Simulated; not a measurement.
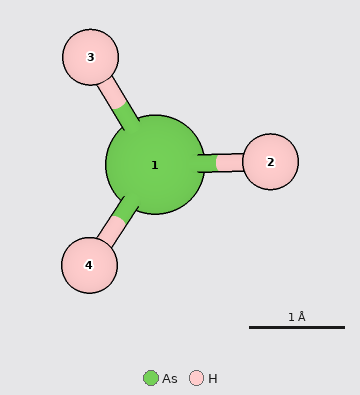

Fig. 1: The structure as given in the input (ball-and-stick view, seen on its broad side; atoms are numbered from 1 in the order of the input). Bond lengths as drawn: As–H 1.52 Å.

## Run report: AsH₃, single-point calculation

- system: AsH₃
- method: RKS r2SCAN-D4/def2-TZVPPD

The input adds 4 ghost centres (basis functions without nuclei or electrons, not drawn) at the places of a partner molecule, so the energy is that in the basis of the pair. The geometry: rigid move from PBE0-D4/def2-TZVP.

## Input file
```yaml
crystal:
  periodic: [false, false, false]
  atoms:
    - {symbol: As, position_ang: [-0.375900, 0.107280, -1.800856]}
    - {symbol: H, position_ang: [-0.705617, 0.253802, -3.280909]}
    - {symbol: H, position_ang: [0.719728, 1.158872, -1.875353]}
    - {symbol: H, position_ang: [0.606581, -1.022138, -2.065712]}
basis:
  gaussian:
    orbitals: "def2-TZVPPD.json"
    ghost_atoms:
      - {symbol: As, position_ang: [0.330163, -0.264290, 3.650682]}
      - {symbol: H, position_ang: [-0.581906, 0.938035, 3.833690]}
      - {symbol: H, position_ang: [-0.829721, -1.239349, 3.774649]}
      - {symbol: H, position_ang: [0.636671, -0.339227, 5.141008]}
hamiltonian: {xc: r2scan, dispersion: d4}
```

Hardware: 4 threads of Arm Neoverse V2, 23 GiB of memory available, shared host.

Launched with:
```bash
dft run in.yaml --threads 4 --pin off --events-out ev --progress --plain --max-ram 9574MiB
```

## The program's output
```
Functional definition: r2SCAN
  name "r2SCAN"
  cite "Furness, Kaplan, Ning, Perdew & Sun, J. Phys. Chem. Lett. 11, 8208 (2020) doi:10.1021/acs.jpclett.0c02405"
  cite "Furness, Kaplan, Ning, Perdew & Sun, J. Phys. Chem. Lett. 11, 9248 (2020) doi:10.1021/acs.jpclett.0c03077"
  parent r2scan
  parameter k0 = 0.174
  parameter k1 = 0.065
  parameter a1 = 4.9479
  exchange = r2scan_x(k0 = k0, k1 = k1, a1 = a1)
  correlation = r2scan_c
1139 factors; their error is unknown
mean field evaluation 1: about -60889.2046 eV, gradient 1.3e1 eV
mean field evaluation 2: about -60889.4591 eV, gradient 8.0e0 eV
mean field evaluation 4: about -60889.5759 eV, gradient 5.2e-1 eV
mean field evaluation 8: about -60889.5691 eV, gradient 2.8e-3 eV
mean field -60889.56906593 eV, -2237.6503907406 hartree, gradient 3.5e-5 eV, S^2 0.000000; 0 other end points of the search recorded, 0 dependent functions left out
reference -60889.56907650 eV, -2237.6503911292 hartree; 18, 18 occupied and 192, 192 virtual orbitals, 1139 factors
Total energy: -60889.57632011 eV, -2237.6506573269 hartree
```

## Results in brief

| quantity | value |
| --- | --- |
| outcome | converged |
| total energy | −60889.5763 eV |
| mean-field energy | −60889.5691 eV |
| dispersion energy | −0.0072 eV |
| SCF solution under orbital rotations | stable |
| wall time | 1.6 s (CPU time 5.5 s) |
| peak memory | 0.44 GiB |
